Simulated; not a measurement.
# Is ThS (Fm-3m) stable when the ions move?

How do the phonons of ThS change with temperature at fixed cell?

Method: DFT PBE, scalar-relativistic, plane waves, norm-conserving pseudopotentials (unnamed code's own file for Th).

## 1. Starting point

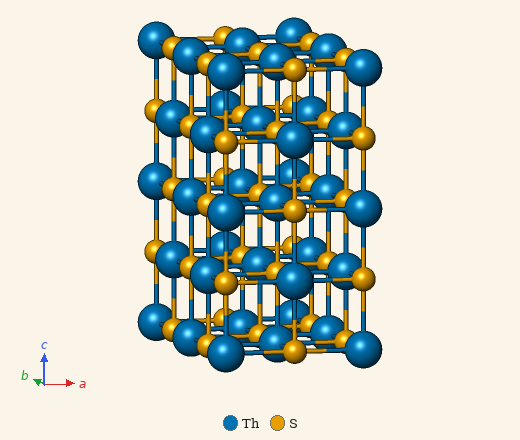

Start, viewed slightly off an axis; thorium blue, sulfur orange. 1×2×2 cells are drawn. This picture shows the conventional cell, with its axes. Some periodic images of atoms are drawn too.

## 2. A first coarse run

A cheap single point shows whether the cell is a metal or an insulator and how far it is from rest; that sets the k-mesh and the occupations of what follows.

Input file input.yaml:

```yaml
crystal:
  lattice:
    - [0.0, 2.841, 2.841]
    - [2.841, 0.0, 2.841]
    - [2.841, 2.841, 0.0]
  atoms:
    - { symbol: Th, position: [0.0, 0.0, 0.0] }
    - { symbol: S, position: [0.5, 0.5, 0.5] }
kpoints:
  mp_grid: { grid: [6, 6, 6] }
hamiltonian:
  xc: pbe
  pseudopotentials: { kind: nc, accuracy: standard }
scf:
  occupations: { method: gaussian, width: 0.1 }
  lower_state_search: "off"
output:
  forces: true
  stress: true
  eigenvalues: true
```

The run is started by

```sh
dft run input.yaml --threads 18 --pin off --max-ram 92160MiB --backend cuda --events-out ev --progress --plain --runs-dir out --max-vram 78GiB
```

Numbers of over 12 decimals in the logs are rounded to 6 here.

The program printed:

```text
Engine: dft, aarch64-unknown-linux-gnu
Pseudopotentials: kind: nc
Pseudopotential: Th, nc, valence charge 22, recommended cutoff 950 eV (normal), Th.nc.paw
Pseudopotential: S, nc, valence charge 6, recommended cutoff 770 eV (normal), S.nc.paw (PseudoDojo's, or run here from an input of PseudoDojo's; its table is named by hamiltonian.pseudopotentials.accuracy)
Functional definition: PBE
  parameter kappa = 0.804
  parameter beta = 0.066725
  exchange = pbe_x(kappa = kappa, mu = beta*pi^2/3)
  correlation = pbe_c(beta = beta)
device memory: the entry about to start is reckoned to put 1.3 GiB on a device that reports 175.0 GiB free (of which the cap on the GPU budget leaves the run 78.0 GiB)
GPU FFT provider: cuFFT
GPU libraries: cuBLAS 13.8.1, cuFFT 12.4.0, cuSOLVER 12.3.2
GPU matrix products: emulated (plane waves: as basis.precision tells), large ones in fixed point in workspaces of 1.00 GiB
Crystal: 2 atoms, lattice volume = 45.861 Å³
Basis set: ecut = 950 eV, 3071 PW (Γ), exchange–correlation on 90×90×90 points (8 copies of the dense FFT grid, shifted against one another)
Bands: 18, of which v1, the nominal top of the filled ones, is band 14 counted from 1 (13 counted from 0)
Symmetry: 48 space group operations
Space group: Fm-3m (ITA 225), of the structure as read, at distance tolerance 3.6e-5 Å
k-points: 16 of 216
Non-local potential: Th, projectors of the file, l = 0: 2, l = 1: 2, l = 2: 2, l = 3: 2
Non-local potential: S, projectors of the file, l = 0: 2, l = 1: 2, l = 2: 2
Initial density: superposition of atomic densities (chi_scale 0.1, normalization cell, long waves kept (reshape's long-wave potential 0.00 eV rms))
Initial wavefunctions: pseudopotential atomic-orbital guess
GPU buffer pool allocated for 91125 grid points (all kernels)
GPU transforms: local potential and band sums: pruned to the plane-wave sphere, on 45×45×45
Functional: x = pbe(κ = 0.804, μ = 0.219515), c = pbe(β = 0.066725)
SCF iter   1: F=—  HF=-5023.583948 eV  |F-HF|=—  |Δ(HF+E_count)|=         —  Δρ=3.90e-2  dr2=9.36e-1  ethr=3.10e-3  ⟨swp⟩=5.9  Hψ=1522  notcnv=0
preconditioner: auto → Kerker (q_TF=auto, 2.513 Å⁻¹)  [metal: Δε(μ)=0.012 eV  Ē_g=11.376 eV  σ=0.100 eV  W_gap=0.07  n_scr=14 (ndim 8)  ℏωp=21.9 eV  f_vac=0.000  D(μ)=3.56/eV (n_scr^D=50)]
SCF iter   2: F=—  HF=-5023.367294 eV  |F-HF|=—  |Δ(HF+E_count)|=   2.17e-1  Δρ=1.55e-2  dr2=1.38e-1  ethr=3.10e-3  ⟨swp⟩=3.2  Hψ=556  notcnv=0
SCF iter   3: F=—  HF=-5023.337352 eV  |F-HF|=—  |Δ(HF+E_count)|=   2.99e-2  Δρ=3.14e-3  dr2=3.20e-3  ethr=4.93e-4  ⟨swp⟩=4.4  Hψ=640  notcnv=0
SCF iter   4: F=—  HF=-5023.337391 eV  |F-HF|=—  |Δ(HF+E_count)|=   3.83e-5  Δρ=8.73e-4  dr2=2.10e-4  ethr=1.14e-5  ⟨swp⟩=2.4  Hψ=618  notcnv=0
SCF iter   5: F=—  HF=-5023.337403 eV  |F-HF|=—  |Δ(HF+E_count)|=   1.29e-5  Δρ=2.07e-4  dr2=8.71e-6  ethr=7.51e-7  ⟨swp⟩=2.0  Hψ=368  notcnv=0
SCF iter   6: F=—  HF=-5023.337634 eV  |F-HF|=—  |Δ(HF+E_count)|=   2.30e-4  Δρ=3.29e-5  dr2=5.98e-7  ethr=3.11e-8  ⟨swp⟩=2.2  Hψ=447  notcnv=0
SCF iter   7: F=-5023.337634 eV  HF=-5023.337634 eV  |F-HF|=1.12e-8  |Δ(HF+E_count)|=   8.21e-9  Δρ=1.36e-5  dr2=4.73e-8  ethr=3.57e-10  ⟨swp⟩=8.6  Hψ=2034  notcnv=0
SCF 1 converged in 7 iterations: F = -5023.337634 eV  dr2 = 4.73e-8
SCF converged after 7 iterations
Free energy (F): -5023.337634 eV
Harris-Foulkes:  -5023.337634 eV  (|F-HF|=1.12e-8)
Internal energy: -5023.319084 eV  (E = F + TS)
E sigma→0 (E₀):  -5023.328359 eV
Entropy (-TS):   -0.018549 eV (-9.275 meV/atom)
Fermi energy:    17.313454 eV
--- Per-component energies (eV) ---
  E_band       = -599.654690
  E_kinetic    = 1795.279684
  E_local      = -3558.571947  (includes V_loc(G=0)·N_el)
  E_nonlocal   = -352.731924
  E_hartree    = 1057.282577
  E_xc         = -579.041701
  E_vxc        = -598.186068  (∫ρ·V_xc dr)
  E_ewald      = -3385.535773
  E_smearing   = -0.018549  (= −TS)
  E_closure    = 0.000000  (closes the sum)
  Σ components = -5023.337634   (vs F -5023.337634, Δ=0.00e0)
--- Forces (eV/Å), atoms counted from 1 ---
  atom   1  Th     0.00000000     0.00000000     0.00000000
  atom   2  S      0.00000000    -0.00000000    -0.00000000
  max |Σ_I F_I| component: 1.24e-22 eV/Å
--- Stress (GPa, compression-positive) ---
        2.693123       0.000000      -0.000000
        0.000000       2.693123      -0.000000
       -0.000000       0.000000       2.693123
  P = ⅓ Tr σ = 2.6931 GPa (26.931 kbar)
--- Band table (eV; the first three rows and the last of 16) ---
  k-point 0: bands = [... 10 lower, 13.2763, 13.2763, 13.2763, 16.9136, 16.9136, 16.9136, 18.1437, 18.1437]
  k-point 1: bands = [... 10 lower, 12.3490, 12.7634, 12.7634, 16.6804, 17.2964, 17.2964, 18.7581, 18.7581]
  k-point 2: bands = [... 10 lower, 10.9900, 12.0143, 12.0143, 17.1533, 18.1306, 18.1306, 19.3427, 19.3427]
  k-point 15: bands = [... 10 lower, 12.0665, 13.2854, 13.4547, 15.8798, 18.1196, 19.1355, 19.3056, 19.3184]
```

It took 0.89 s on 1 × NVIDIA GB200 with 18 threads of Arm Neoverse V2, shared host; peak memory 1 GiB.

Reading the cycles: dr2 is the Hartree energy of the density residual (eV), the measure of convergence; HF is the Harris–Foulkes estimate of the energy, which meets the free energy F at convergence.

This step gave:

- pressure: 2.693 GPa
- volume per atom: 22.93 Å³/atom
- gap on the k-mesh: 0 eV

The start is under 2.7 GPa at this level and looks like a metal on this mesh.

## 3. Single point at the given cell, occupations Gaussian, smearing width 0.1 eV

The cell is kept at the size of the database entry and symmetry fixes every atom, so there is nothing to relax; the run only refines mesh or occupations.

Changes to input.yaml since step 2:

```diff
@@ -9,3 +9,3 @@
 kpoints:
-  mp_grid: { grid: [6, 6, 6] }
+  mp_grid: { grid: [12, 12, 12] }
 hamiltonian:
```

The mesh is denser.

The program printed:

```text
[...]
GPU FFT provider: cuFFT
GPU libraries: cuBLAS 13.8.1, cuFFT 12.4.0, cuSOLVER 12.3.2
[...]
Crystal: 2 atoms, lattice volume = 45.861 Å³
Basis set: ecut = 950 eV, 3071 PW (Γ), exchange–correlation on 90×90×90 points (8 copies of the dense FFT grid, shifted against one another)
Bands: 18, of which v1, the nominal top of the filled ones, is band 14 counted from 1 (13 counted from 0)
Symmetry: 48 space group operations
[...]
k-points: 72 of 1728
[...]
GPU buffer pool allocated for 91125 grid points (all kernels)
[...]
SCF iter   1: F=—  HF=-5023.626781 eV  |F-HF|=—  |Δ(HF+E_count)|=         —  Δρ=3.76e-2  dr2=8.67e-1  ethr=3.10e-3  ⟨swp⟩=5.9  Hψ=7049  notcnv=0
[...]
SCF iter   7: F=-5023.395935 eV  HF=-5023.395935 eV  |F-HF|=4.95e-9  |Δ(HF+E_count)|=   9.57e-9  Δρ=9.43e-6  dr2=2.34e-8  ethr=3.57e-10  ⟨swp⟩=8.6  Hψ=9080  notcnv=0
SCF 1 converged in 7 iterations: F = -5023.395935 eV  dr2 = 2.34e-8
SCF converged after 7 iterations
Free energy (F): -5023.395935 eV
[...]
Internal energy: -5023.391081 eV  (E = F + TS)
E sigma→0 (E₀):  -5023.393508 eV
Entropy (-TS):   -0.004855 eV (-2.427 meV/atom)
Fermi energy:    17.391568 eV
[...]
--- Stress (GPa, compression-positive) ---
        2.316839      -0.000000       0.000000
       -0.000000       2.316839       0.000000
        0.000000      -0.000000       2.316839
  P = ⅓ Tr σ = 2.3168 GPa (23.168 kbar)
--- Band table (eV; the first three rows and the last of 72) ---
  k-point 0: bands = [... 10 lower, 13.2763, 13.2763, 13.2763, 16.9101, 16.9101, 16.9101, 18.1384, 18.1384]
  k-point 1: bands = [... 10 lower, 12.9954, 13.1242, 13.1242, 16.7855, 17.0106, 17.0106, 18.3298, 18.3298]
  k-point 2: bands = [... 10 lower, 12.3496, 12.7638, 12.7638, 16.6755, 17.2911, 17.2911, 18.7461, 18.7461]
  k-point 71: bands = [... 10 lower, 11.6408, 13.3209, 13.3209, 17.0204, 17.0204, 19.1955, 19.1955, 19.3079]
```

Run time: 1.2 s. Hardware: 1 × NVIDIA GB200 with 18 threads; peak memory 0.95 GiB; 1.9 s of CPU time.

Numbers from this step:

```
pressure : 2.317 GPa
```

The static pressure at this volume is 2.3 GPa, so this functional's own equilibrium cell is larger.

## 4. Single point at the given cell, occupations Methfessel-Paxton, smearing width 0.2 eV

The cell is kept at the size of the database entry and symmetry fixes every atom, so there is nothing to relax; the run only refines mesh or occupations.

Changes to input.yaml since step 3:

```diff
@@ -14,3 +14,3 @@
 scf:
-  occupations: { method: gaussian, width: 0.1 }
+  occupations: { method: methfessel_paxton, width: 0.2 }
   lower_state_search: "off"
```

The program printed:

```text
[...]
GPU FFT provider: cuFFT
GPU libraries: cuBLAS 13.8.1, cuFFT 12.4.0, cuSOLVER 12.3.2
[...]
Crystal: 2 atoms, lattice volume = 45.861 Å³
Basis set: ecut = 950 eV, 3071 PW (Γ), exchange–correlation on 90×90×90 points (8 copies of the dense FFT grid, shifted against one another)
Bands: 18, of which v1, the nominal top of the filled ones, is band 14 counted from 1 (13 counted from 0)
Symmetry: 48 space group operations
[...]
k-points: 72 of 1728
[...]
GPU buffer pool allocated for 91125 grid points (all kernels)
[...]
SCF iter   1: F=—  HF=-5023.622586 eV  |F-HF|=—  |Δ(HF+E_count)|=         —  Δρ=3.74e-2  dr2=8.60e-1  ethr=3.10e-3  ⟨swp⟩=5.6  Hψ=6908  notcnv=0
[...]
SCF iter   7: F=-5023.392791 eV  HF=-5023.392791 eV  |F-HF|=7.54e-9  |Δ(HF+E_count)|=   8.79e-9  S|Δr|=    0.00e0  Δρ=6.55e-6  dr2=1.65e-8  ethr=3.57e-10  ⟨swp⟩=9.1  Hψ=9599  notcnv=0
SCF 1 converged in 7 iterations: F = -5023.392791 eV  dr2 = 1.65e-8
SCF converged after 7 iterations
Stability not checked: this state was not tested for a lower state beside it, because cold or Methfessel-Paxton smearing, or corrected tetrahedra, fill the levels in a way that the test cannot read (fill_not_monotonic; see scf.lower_state_search)
Free energy (F): -5023.392791 eV
[...]
Internal energy: -5023.396452 eV  (E = F + TS)
E sigma→0 (E₀):  -5023.393706 eV
Entropy (-TS):   0.003661 eV (1.831 meV/atom)
Fermi energy:    17.401067 eV
[...]
--- Stress (GPa, compression-positive) ---
        2.289142       0.000000       0.000000
        0.000000       2.289142      -0.000000
       -0.000000       0.000000       2.289142
  P = ⅓ Tr σ = 2.2891 GPa (22.891 kbar)
--- Band table (eV; the first three rows and the last of 72) ---
  k-point 0: bands = [... 10 lower, 13.2761, 13.2761, 13.2761, 16.9097, 16.9097, 16.9097, 18.1378, 18.1378]
  k-point 1: bands = [... 10 lower, 12.9952, 13.1240, 13.1240, 16.7850, 17.0102, 17.0102, 18.3290, 18.3290]
  k-point 2: bands = [... 10 lower, 12.3494, 12.7637, 12.7637, 16.6750, 17.2905, 17.2905, 18.7447, 18.7447]
  k-point 71: bands = [... 10 lower, 11.6407, 13.3206, 13.3206, 17.0196, 17.0196, 19.1928, 19.1928, 19.3053]
```

The job ended after 1 s (1 × NVIDIA GB200 with 18 threads; peak memory 0.95 GiB; 1.8 s of CPU time).

Numbers from this step:

```yaml
pressure: 2.289 GPa
```

The static pressure at this volume is 2.3 GPa, so this functional's own equilibrium cell is larger.

## 5. Self-consistent phonons

Harmonic theory ignores how far atoms move; here frames sampled at temperature supply the forces, and the run stops at an error target or a frame limit.

input.yaml, the sections that differ from step 4:

```yaml
output:
  stress: true
  eigenvalues: true
phonons:
  method: fd
  supercell: [2, 2, 2]
  temperatures: { t_max: 400, t_step: 50 }
  qpath:
    path:
      - [[0.0, 0.0, 0.0], [0.5, 0.0, 0.5], [0.5, 0.25, 0.75], [0.375, 0.375, 0.75], [0.0, 0.0, 0.0], [0.5, 0.5, 0.5], [0.625, 0.25, 0.625], [0.5, 0.25, 0.75], [0.5, 0.5, 0.5], [0.375, 0.375, 0.75]]
      - [[0.625, 0.25, 0.625], [0.5, 0.0, 0.5]]
    npoints: 10
  self_consistent:
    temperatures: [50.0, 200.0, 400.0, 800.0]
    max_frames: 128
    max_frequency_error: 2.0
  dielectric: false
  interpolated_qmesh: [13, 13, 13]
# crystal, kpoints, hamiltonian, scf: as in step 4
```

The program printed:

```text
[...]
Crystal: 16 atoms, lattice volume = 366.888 Å³
Basis set: ecut = 950 eV, 24309 PW (Γ), exchange–correlation on 162×162×162 points (8 copies of the dense FFT grid, shifted against one another)
Bands: 144, of which v1, the nominal top of the filled ones, is band 112 counted from 1 (111 counted from 0)
Symmetry: 384 space group operations
k-points: 16 of 216
[...]
SCF iter   1: F=—  HF=-40187.142327 eV  |F-HF|=—  |Δ(HF+E_count)|=         —  Δρ=4.20e-8  dr2=1.74e-12  ethr=1.00e-12  ⟨swp⟩=3.1  Hψ=5959  notcnv=0  defer=39
[...]
SCF iter   2: F=-40187.142327 eV  HF=-40187.142327 eV  |F-HF|=0.00e0  |Δ(HF+E_count)|=  7.28e-12  S|Δr|=    0.00e0  Δρ=2.14e-8  dr2=4.30e-13  ethr=1.00e-12  ⟨swp⟩=13.8  Hψ=10197  notcnv=0
SCF 1 converged in 2 iterations: F = -40187.142327 eV  dr2 = 4.30e-13
phonons: the bands overlap, so this run is a metal and interpolates without the dipole-dipole term. If the crystal is really an insulator or semiconductor, its LO-TO splitting is missing
[...]
Symmetry: 8 space group operations
k-points: 30 of 216 (time reversal used)
[...]
iter 1 solved again at ethr=5.83e-8 eV; its pass at ethr=3.10e-3 eV (dr2=1.30e-4 eV) is discarded
[...]
SCF iter   8: F=-40187.142296 eV  HF=-40187.142296 eV  |F-HF|=0.00e0  |Δ(HF+E_count)|=    0.00e0  S|Δr|=    0.00e0  Δρ=2.12e-8  dr2=1.57e-12  ethr=1.00e-12  ⟨swp⟩=19.2  Hψ=31792  notcnv=0
SCF 2 converged in 8 iterations: F = -40187.142296 eV  dr2 = 1.57e-12
[...]
SCF iter   8: F=-40187.142296 eV  HF=-40187.142296 eV  |F-HF|=0.00e0  |Δ(HF+E_count)|=    0.00e0  S|Δr|=    0.00e0  Δρ=2.92e-8  dr2=2.17e-12  ethr=1.00e-12  ⟨swp⟩=19.7  Hψ=35992  notcnv=0
SCF 3 converged in 8 iterations: F = -40187.142296 eV  dr2 = 2.17e-12
── the supercell at rest and the probe, ahead of the frames of phonons at temperature ──
concurrent solve slots: 16 of 18 are kept, ahead of what memory takes: no pass of the eigensolver takes more rounds on 16
[...]
SCF iter   1: F=—  HF=-40188.974005 eV  |F-HF|=—  |Δ(HF+E_count)|=         —  Δρ=3.81e-2  dr2=7.11e0  ethr=3.10e-3  ⟨swp⟩=7.8  Hψ=71720  notcnv=0
[...]
SCF iter   4: F=—  HF=-40187.138922 eV  |F-HF|=—  |Δ(HF+E_count)|=   2.83e-3  S|Δr|=    0.00e0  Δρ=9.54e-4  dr2=1.60e-3  ethr=1.36e-5  ⟨swp⟩=3.8  Hψ=30890  notcnv=0  defer=1045
[...]
--- Phonons at temperature: the self-consistent harmonic approximation ---
  40 frames of 16 atoms (2×2×2 cells), in populations of 8, 8 at 800 K and 8 at 400 K and 8 at 200 K and 8 at 50 K: nothing lacks frames
  at 50 K
[...]
pressure +0.0117 ± 0.0021 GPa; with it, by the rings' own mean, 3.4904 ± 0.0127, so that the ions' motion makes +1.2012: by the supercell's own 45 modes alone, as the Gaussian's
      mean square displacement, over the three axes, of site 1 from 0, S, the most changed: 0.01749 ± 0.00009 Å², of which +0.00024 beyond the Gaussian's
      softest frequency by how far the rings' centres move (above zero always: no sign of whether the crystal stands): 69.04 ± 0.09 cm⁻¹ at q 0.0000 0.5000 0.5000
    frequencies (cm⁻¹; below zero: imaginary; ±: error) of the harmonic crystal, of the Gaussian, of the free energy's second derivatives, each in its own ascending order
      q 0.0000 0.0000 0.0000
           287.10      288.48 ±  0.22      285.45 ±  0.23
           287.10      288.48 ±  0.22      285.45 ±  0.23
           287.10      288.48 ±  0.22      285.45 ±  0.23
      q 0.0000 0.0000 0.5000, and 3 like it
           101.63      102.80 ±  0.07      101.54 ±  0.07
           101.63      102.80 ±  0.07      101.54 ±  0.07
           112.86      113.35 ±  0.13      111.95 ±  0.13
           305.29      303.91 ±  0.17      300.10 ±  0.18
           305.29      303.91 ±  0.17      300.10 ±  0.18
           309.59      309.22 ±  0.32      305.72 ±  0.33
      q 0.0000 0.5000 0.5000, and 2 like it
            68.49       69.20 ±  0.10       69.09 ±  0.10
            69.54       69.20 ±  0.10       69.09 ±  0.10
            69.54       70.22 ±  0.16       70.04 ±  0.16
           287.06      288.98 ±  0.11      285.76 ±  0.13
           287.06      288.98 ±  0.11      285.76 ±  0.13
           291.49      293.05 ±  0.32      289.91 ±  0.32
  at 800 K
    the largest error of a frequency is 0.25 times what was asked for; the fitted model misses 1.7 % of the forces, every mode counted alike and far frames for less, of frames that it was not fitted to; the frames count as 14.4 of this Gaussian
    softest of the free energy's second derivatives: 68.35 ± 0.33 cm⁻¹ at q 0.5000 0.0000 0.5000; ahead of this temperature's last population 68.42
    the crystal stands in this phase at this temperature, as far as these wave vectors tell
    the ions' mean positions are those at rest
    free energy -5023.910130 ± 0.000292 eV a cell, of which vibrations -0.517339; entropy 112.794 ± 0.112 J/(mol·K) of cells
      by the harmonic crystal on the mesh of its thermodynamic functions, with what the supercell's own 45 modes hold beyond it; by those alone vibrations -0.459454, entropy 102.706
      a free energy on a mesh is no bound; the supercell's own free energy is the best Gaussian's, an upper bound on the crystal's: what lies beyond it on the fitted surface stands below, to be added
    pressure 4.5896 ± 0.0473 GPa; at rest 2.2892, so that the ions' motion makes +2.3004
      stress (GPa, positive in compression): xx 4.5896 ± 0.0473, yy 4.5896 ± 0.0473, zz 4.5896 ± 0.0473, yz 0.0000 ± 0.0000, xz -0.0000 ± 0.0000, xy 0.0000 ± 0.0000
      by the supercell's own 45 modes alone, which lack the rigid motions: in the warmth about 1/16 of what the motion makes, which no ± holds; not to be laid beside figures on a mesh
    beyond the Gaussian, in the hollow that it stands in and those that the ions reach from there, by exact statistics on the surface that is fitted to the frames (rings of 2 beads):
      free energy -0.002724 ± 0.000153 eV a cell
      leaving out a pair of frames, or group of many, changes the fitted energy by up to 0.04 k_B T, T the rings' temperature (one standard deviation); of these ± those of the frequencies lack the bias that few frames leave, and those of the mean squares the mean places' part of it
[...]
q 0.0000 0.0000 0.0000
           287.10      289.32 ±  0.68      283.36 ±  0.77
           287.10      289.32 ±  0.68      283.36 ±  0.77
           287.10      289.32 ±  0.68      283.36 ±  0.77
      q 0.0000 0.0000 0.5000, and 3 like it
           101.63      103.52 ±  0.19      101.03 ±  0.23
           101.63      103.52 ±  0.19      101.03 ±  0.23
           112.86      113.81 ±  0.55      111.09 ±  0.60
           305.29      302.75 ±  0.79      295.41 ±  0.92
           305.29      302.75 ±  0.79      295.41 ±  0.92
           309.59      308.47 ±  1.04      301.65 ±  1.14
      q 0.0000 0.5000 0.5000, and 2 like it
            68.49       68.55 ±  0.33       68.35 ±  0.33
            69.54       68.55 ±  0.33       68.35 ±  0.33
            69.54       71.06 ±  0.27       70.71 ±  0.29
           287.06      290.32 ±  0.67      283.99 ±  0.76
           287.06      290.32 ±  0.67      283.99 ±  0.76
           291.49      294.40 ±  0.83      288.21 ±  0.91
```

Elapsed: 5.3 min, on 1 × NVIDIA GB200 with 18 threads; peak memory 2.7 GiB; 77 min of CPU time.

Numbers from this step:

```
point group                     : m-3m
frames solved                   : 40
pressure of the lattice at rest : 2.289 GPa
```

(Part 1 of 2 ends here.)

[Logs are printed without paths, hosts, clocks, repeated set-up lines and the standing remarks that a program may print on its own settings, such as how far it seeks lower states.]

[Hosts, paths, dates, database ids (printed as entryN), source tags and the programs' standing remarks are cut or masked in the printed files.]

[A step with changed settings may run another functional than the one named; its input shows which.]
